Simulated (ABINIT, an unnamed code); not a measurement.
**Tb (P6_3/mmc): phonons and their coupling to the electrons**

Aim: phonons of metallic Tb (P6_3/mmc) and how strongly they couple to the electrons.

Calculated with ABINIT 10.8.3; DFT PBE, scalar-relativistic, plane waves, PseudoDojo norm-conserving, 4f in core pseudopotentials.

**1. The structure**

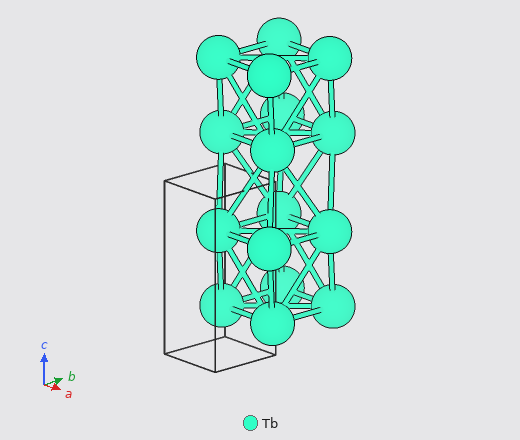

The cell as given, from a free direction (terbium teal). 2×2×2 cells are drawn.

**2. A first look**

A first run with smearing and empty bands tells whether the crystal has a gap, which decides between fixed occupations and smearing later on.

Input file probe.abi:

```
# ground state
tolvrs 1.0d-08
prtden 1
prtwf 1

# basis, mesh and filling
ecut 21.0
ngkpt 6 6 4
nshiftk 1
shiftk 0.0 0.0 0.0
istwfk *1
occopt 7
tsmear 0.005
nband 18
nstep 100
diemac 9.0
prtebands 0
prtgsr 0

# cell and atoms
acell 3*1.0 Angstrom
rprim 
    3.601 0.0 0.0
    -1.8005 3.118557479 0.0
    0.0 0.0 5.6936
ntypat 1
znucl 65
natom 2
typat 1 1
xred 
    1/3 2/3 0.25
    2/3 1/3 0.75
pp_dirpath "./pseudo"
pseudos "Tb.upf"
```

Started as:

```console
> OMP_NUM_THREADS=1 mpirun -n 4 abinit probe.abi > probe.log
```

Numbers of over 12 decimals in the logs are rounded to 6 here.

probe.abo, the main output file:

```text
[banners, grids, parts of the stress and lines that vanish by symmetry left out]
- input  file    -> probe.abi
- output file    -> probe.abo
- root for input  files -> probei
[...]
Symmetries : space group P6_3/m m c (#194); Bravais hP (primitive hexag.)
[...]
mpw =        2020          nfft =       43200          nkpt =          21
[...]
== DATASET  1 ==================================================================
[...]
cutoff_energies: {ecut:  21.0, pawecutdg:  -1.0, }
[...]
ETOT  1  -85.254990183569    -8.525E+01 3.852E-02 4.375E+00
 ETOT  2  -85.290621189081    -3.563E-02 3.821E-03 2.512E-01
 ETOT  3  -85.290699938287    -7.875E-05 1.232E-03 2.136E-03
 ETOT  4  -85.290700415809    -4.775E-07 7.514E-04 2.953E-05
 ETOT  5  -85.290700424637    -8.828E-09 3.088E-04 4.041E-07
 ETOT  6  -85.290700424714    -7.712E-11 2.107E-04 2.637E-09
 At SCF step    6       vres2   =  2.64E-09 < tolvrs=  1.00E-08 =>converged.
[...]
sigma(1 1)=  5.70583264E-06  sigma(3 2)=  0.00000000E+00
  sigma(2 2)=  5.70583276E-06  sigma(3 1)=  0.00000000E+00
  sigma(3 3)=  2.15230888E-05  sigma(2 1)=  0.00000000E+00
[...]
convergence: {deltae: -7.712E-11, res2:  2.637E-09, residm:  2.107E-04, diffor: null, }
etotal    :  -8.52907004E+01
[...]
sigma(1 1)=  5.70583264E-06  sigma(3 2)=  0.00000000E+00
  sigma(2 2)=  5.70583276E-06  sigma(3 1)=  0.00000000E+00
  sigma(3 3)=  2.15230888E-05  sigma(2 1)=  0.00000000E+00
[...]
- sigma(1 1)=  1.67871392E-01  sigma(3 2)=  0.00000000E+00
- sigma(2 2)=  1.67871396E-01  sigma(3 1)=  0.00000000E+00
- sigma(3 3)=  6.33231134E-01  sigma(2 1)=  0.00000000E+00
[...]
fcart     -4.4515337384E-29 -3.7123582921E-29 -0.0000000000E+00
           strten      5.7058326418E-06  5.7058327632E-06  2.1523088787E-05
================================================================================

[key lines of the parts left out:]
pressure_GPa:  -3.2299E-01
```

It took 7.2 s on 4 MPI ranks of Arm Neoverse V1, shared host.

Numbers from this step:

| Quantity | Value |
| --- | --- |
| volume per atom | 31.97 Å³ |
| pressure | -0.3230 GPa |
| gap on the k-mesh | 0 eV |

No gap opens on this mesh, so smearing is kept; the printed pressure holds the stress of the finite basis too.

**3. Relaxing the cell and atoms**

The harmonic expansion needs vanishing forces, and a free crystal bears no stress, so cell and atoms are brought to rest. Stress is more sensitive to the basis than forces are: the last 3 Ha under the cutoff are smoothed with ecutsm, and the cutoff is raised above that of the later runs.

Input file relax.abi:

```
# relaxation
ionmov 2
optcell 2
dilatmx 1.08
ntime 40
tolmxf 1.0d-05
tolvrs 1.0d-14
prtwf 0
prtden 0
chksymtnons 0

# basis, mesh and filling
ecut 27.0
ecutsm 3.0
ngkpt 9 9 6
nshiftk 1
shiftk 0.0 0.0 0.0
istwfk *1
occopt 7
tsmear 0.01
nband 18
nstep 100
diemac 1000000.0
prtebands 0
prtgsr 0

# cell and atoms
acell 3*1.0 Angstrom
rprim 
    3.601 0.0 0.0
    -1.8005 3.118557479 0.0
    0.0 0.0 5.6936
ntypat 1
znucl 65
natom 2
typat 1 1
xred 
    1/3 2/3 0.25
    2/3 1/3 0.75
pp_dirpath "./pseudo"
pseudos "Tb.upf"
```

Started as:

```console
> OMP_NUM_THREADS=1 mpirun -n 4 abinit relax.abi > relax.log
```

relax.abo, the main output file:

```text
[banners, grids, parts of the stress and lines that vanish by symmetry left out]
- input  file    -> relax.abi
- output file    -> relax.abo
- root for input  files -> relaxi
[...]
Symmetries : space group P6_3/m m c (#194); Bravais hP (primitive hexag.)
[...]
mpw =        3675          nfft =       77760          nkpt =          48
[...]
== DATASET  1 ==================================================================
[...]
cutoff_energies: {ecut:  27.0, pawecutdg:  -1.0, }
[...]
ETOT  1  -85.259031747955    -8.526E+01 3.855E-02 6.047E+00
 ETOT  2  -85.293098195835    -3.407E-02 1.354E-02 8.062E-02
 ETOT  3  -85.293113791391    -1.560E-05 3.010E-03 2.380E-03
 ETOT  4  -85.293114056088    -2.647E-07 8.776E-04 2.512E-05
 ETOT  5  -85.293114058821    -2.733E-09 8.116E-04 4.417E-07
[...]
At SCF step   10       vres2   =  1.21E-16 < tolvrs=  1.00E-14 =>converged.
[...]
sigma(1 1)= -1.44530230E-05  sigma(3 2)=  0.00000000E+00
  sigma(2 2)= -1.44530229E-05  sigma(3 1)=  0.00000000E+00
  sigma(3 3)= -2.91716321E-06  sigma(2 1)=  0.00000000E+00
[...]
convergence: {deltae: -1.208E-12, res2:  1.210E-16, residm:  1.763E-05, diffor: null, }
etotal    :  -8.52931141E+01
[...]
ETOT  1  -85.293116671603    -8.529E+01 2.144E-05 1.911E-02
[...]
At SCF step    8       vres2   =  3.60E-16 < tolvrs=  1.00E-14 =>converged.
[...]
sigma(1 1)= -1.30049163E-05  sigma(3 2)=  0.00000000E+00
  sigma(2 2)= -1.30049161E-05  sigma(3 1)=  0.00000000E+00
  sigma(3 3)= -1.97001144E-06  sigma(2 1)=  0.00000000E+00
[...]
convergence: {deltae: -1.450E-12, res2:  3.600E-16, residm:  2.830E-05, diffor: null, }
etotal    :  -8.52931193E+01
[...]
ETOT  1  -85.292946509966    -8.529E+01 2.686E-05 1.415E+00
[...]
At SCF step    9       vres2   =  3.36E-16 < tolvrs=  1.00E-14 =>converged.
[...]
sigma(1 1)= -6.45714248E-07  sigma(3 2)=  0.00000000E+00
  sigma(2 2)= -6.45714129E-07  sigma(3 1)=  0.00000000E+00
  sigma(3 3)=  5.67831421E-06  sigma(2 1)=  0.00000000E+00
[...]
convergence: {deltae:  6.963E-13, res2:  3.358E-16, residm:  8.612E-06, diffor: null, }
etotal    :  -8.52931412E+01
[...]
ETOT  1  -85.293141464026    -8.529E+01 6.259E-06 6.743E-04
[...]
At SCF step    7       vres2   =  4.79E-15 < tolvrs=  1.00E-14 =>converged.
[...]
sigma(1 1)= -4.14471822E-07  sigma(3 2)=  0.00000000E+00
  sigma(2 2)= -4.14471703E-07  sigma(3 1)=  0.00000000E+00
  sigma(3 3)=  5.44140306E-06  sigma(2 1)=  0.00000000E+00
[...]
convergence: {deltae:  4.974E-13, res2:  4.792E-15, residm:  3.547E-06, diffor: null, }
etotal    :  -8.52931416E+01
[...]
ETOT  1  -85.293125555021    -8.529E+01 1.209E-02 9.197E-02
[...]
At SCF step    8       vres2   =  7.71E-15 < tolvrs=  1.00E-14 =>converged.
[...]
sigma(1 1)=  5.68327925E-07  sigma(3 2)=  0.00000000E+00
  sigma(2 2)=  5.68328044E-07  sigma(3 1)=  0.00000000E+00
  sigma(3 3)=  8.19752454E-07  sigma(2 1)=  0.00000000E+00
[...]
convergence: {deltae: -5.258E-13, res2:  7.711E-15, residm:  2.313E-06, diffor: null, }
etotal    :  -8.52931446E+01
[...]
ETOT  1  -85.293144257188    -8.529E+01 4.139E-03 3.281E-03
[...]
At SCF step    7       vres2   =  8.55E-15 < tolvrs=  1.00E-14 =>converged.
[...]
sigma(1 1)=  1.46570535E-07  sigma(3 2)=  0.00000000E+00
  sigma(2 2)=  1.46570655E-07  sigma(3 1)=  0.00000000E+00
  sigma(3 3)=  1.16650845E-07  sigma(2 1)=  0.00000000E+00
[...]
convergence: {deltae:  1.165E-12, res2:  8.554E-15, residm:  1.798E-06, diffor: null, }
etotal    :  -8.52931447E+01
[...]
ETOT  1  -85.293144691209    -8.529E+01 4.895E-06 2.162E-04
[...]
ETOT  6  -85.293144720478     5.258E-13 5.489E-07 1.049E-13
 ETOT  7  -85.293144720479    -7.958E-13 1.742E-07 4.017E-16
 At SCF step    7       vres2   =  4.02E-16 < tolvrs=  1.00E-14 =>converged.
[...]
sigma(1 1)=  3.15019840E-09  sigma(3 2)=  0.00000000E+00
  sigma(2 2)=  3.15031771E-09  sigma(3 1)=  0.00000000E+00
  sigma(3 3)= -2.08105490E-09  sigma(2 1)=  0.00000000E+00
[...]
convergence: {deltae: -7.958E-13, res2:  4.017E-16, residm:  1.742E-07, diffor: null, }
etotal    :  -8.52931447E+01
[...]
At Broyd/MD step   7, gradients are converged :
[...]
sigma(1 1)=  3.15019840E-09  sigma(3 2)=  0.00000000E+00
  sigma(2 2)=  3.15031771E-09  sigma(3 1)=  0.00000000E+00
  sigma(3 3)= -2.08105490E-09  sigma(2 1)=  0.00000000E+00
[...]
- sigma(1 1)=  9.26820368E-05  sigma(3 2)=  0.00000000E+00
- sigma(2 2)=  9.26855469E-05  sigma(3 1)=  0.00000000E+00
- sigma(3 3)= -6.12267490E-05  sigma(2 1)=  0.00000000E+00
[...]
fcart      9.8417620911E-30  2.8410719963E-29 -0.0000000000E+00
           strten      3.1501984007E-09  3.1503177064E-09 -2.0810549005E-09
================================================================================

[key lines of the parts left out:]
pressure_GPa:  -4.1380E-05
Total energy (etotal) [Ha]= -8.52931447204790E+01
```

Run time: 2.6 min. Hardware: 4 MPI ranks.

Step by step:

```tsv
step	energy less that of the first step (eV)	largest force (eV/Å)	volume (Å³)
1	0.0000	0.0000	63.94
2	-0.0001	0.0000	64.00
3	-0.0007	0.0000	64.52
4	-0.0007	0.0000	64.53
5	-0.0008	0.0000	64.50
6	-0.0008	0.0000	64.47
7	-0.0008	0.0000	64.47
```

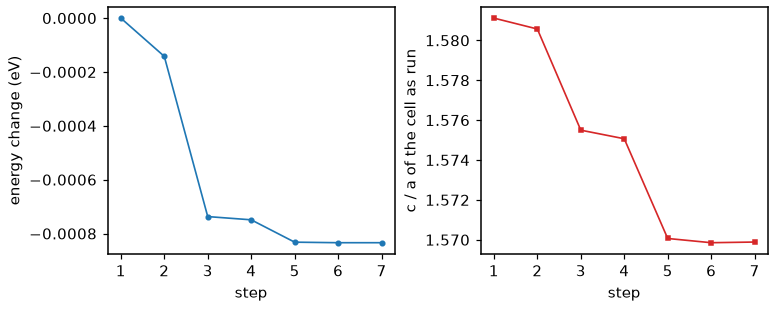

Energy and cell shape along the relaxation.

```tsv
conventional cell, symmetrised	before	after	change
a (Å)	3.601	3.619	+0.5 %
b (Å)	3.601	3.619	+0.5 %
c (Å)	5.694	5.682	-0.2 %
volume (Å³/atom)	31.97	32.23	+0.8 %
```

Final coordinates:

```
Tb
1.0
     3.61949    0.00000    0.00000
    -1.80975    3.13457    0.00000
     0.00000    0.00000    5.68218
Tb
2
Direct
  0.33333 0.66667 0.25000
  0.66667 0.33333 0.75000
```

This step gave:

```yaml
volume_per_atom: 32.23 Å³
pressure: -4.14e-5 GPa
```

The volume changes by +0.8 % in this run and stands +0.8 % from the first cell.

**4. Ground state**

The response is built on these wavefunctions, so the potential is converged far more tightly than an energy would need. Smearing stays on, as the first look found no gap above 0.3 eV.

Input file gs.abi:

```
# ground state
tolvrs 1.0d-16
prtden 1
prtwf 1

# basis, mesh and filling
ecut 21.0
ngkpt 9 9 6
nshiftk 1
shiftk 0.0 0.0 0.0
istwfk *1
occopt 7
tsmear 0.01
nband 18
nstep 100
diemac 1000000.0
prtebands 0
prtgsr 0

# cell and atoms
acell 3*1.0 Angstrom
rprim 
    3.61949028 0.0 0.0
    -1.80974514 3.134570531 0.0
    0.0 0.0 5.682184591
ntypat 1
znucl 65
natom 2
typat 1 1
xred 
    1/3 2/3 0.25
    2/3 1/3 0.75
pp_dirpath "./pseudo"
pseudos "Tb.upf"
```

Started as:

```console
> OMP_NUM_THREADS=1 mpirun -n 4 abinit gs.abi > gs.log
```

gs.abo, the main output file:

```text
[banners, grids, parts of the stress and lines that vanish by symmetry left out]
- input  file    -> gs.abi
- output file    -> gs.abo
- root for input  files -> gsi
[...]
Symmetries : space group P6_3/m m c (#194); Bravais hP (primitive hexag.)
[...]
mpw =        2031          nfft =       43200          nkpt =          48
[...]
== DATASET  1 ==================================================================
[...]
cutoff_energies: {ecut:  21.0, pawecutdg:  -1.0, }
[...]
ETOT  1  -85.261982624133    -8.526E+01 4.223E-02 3.812E+00
 ETOT  2  -85.292323753174    -3.034E-02 9.960E-03 7.081E-02
 ETOT  3  -85.292348689819    -2.494E-05 7.268E-04 7.948E-04
 ETOT  4  -85.292348813340    -1.235E-07 4.509E-04 1.674E-05
 ETOT  5  -85.292348817431    -4.091E-09 1.405E-04 3.369E-07
[...]
ETOT  9  -85.292348817505     4.832E-13 4.619E-05 7.166E-15
 ETOT 10  -85.292348817506    -5.400E-13 3.916E-05 7.169E-17
 At SCF step   10       vres2   =  7.17E-17 < tolvrs=  1.00E-16 =>converged.
[...]
sigma(1 1)=  2.12717467E-05  sigma(3 2)=  0.00000000E+00
  sigma(2 2)=  2.12717476E-05  sigma(3 1)=  0.00000000E+00
  sigma(3 3)=  2.10764531E-05  sigma(2 1)=  0.00000000E+00
[...]
convergence: {deltae: -5.400E-13, res2:  7.169E-17, residm:  3.916E-05, diffor: null, }
etotal    :  -8.52923488E+01
[...]
sigma(1 1)=  2.12717467E-05  sigma(3 2)=  0.00000000E+00
  sigma(2 2)=  2.12717476E-05  sigma(3 1)=  0.00000000E+00
  sigma(3 3)=  2.10764531E-05  sigma(2 1)=  0.00000000E+00
[...]
- sigma(1 1)=  6.25836394E-01  sigma(3 2)=  0.00000000E+00
- sigma(2 2)=  6.25836423E-01  sigma(3 1)=  0.00000000E+00
- sigma(3 3)=  6.20090659E-01  sigma(2 1)=  0.00000000E+00
[...]
fcart     -2.3620229004E-28  4.5457151915E-29  1.9590925832E-31
           strten      2.1271746656E-05  2.1271747646E-05  2.1076453095E-05
================================================================================

[key lines of the parts left out:]
pressure_GPa:  -6.2392E-01
```

Run time: 17 s. Hardware: 4 MPI ranks; 69 s of CPU time.

Read from the output:

```
pressure : -0.6239 GPa
```

The cell stands at -0.62 GPa: the relaxation ran with a smoothed and higher cutoff, and the difference is a stress of the finite basis.

(Continued in part 2 of 6.)

[Host names and launcher messages were left out of these logs when they were recorded.]

[Logs are printed without paths, hosts, clocks, repeated set-up lines and the standing remarks that a program may print on its own settings, such as how far it seeks lower states.]

[Hosts, paths, dates, database ids (printed as entryN), source tags and the programs' standing remarks are cut or masked in the printed files.]
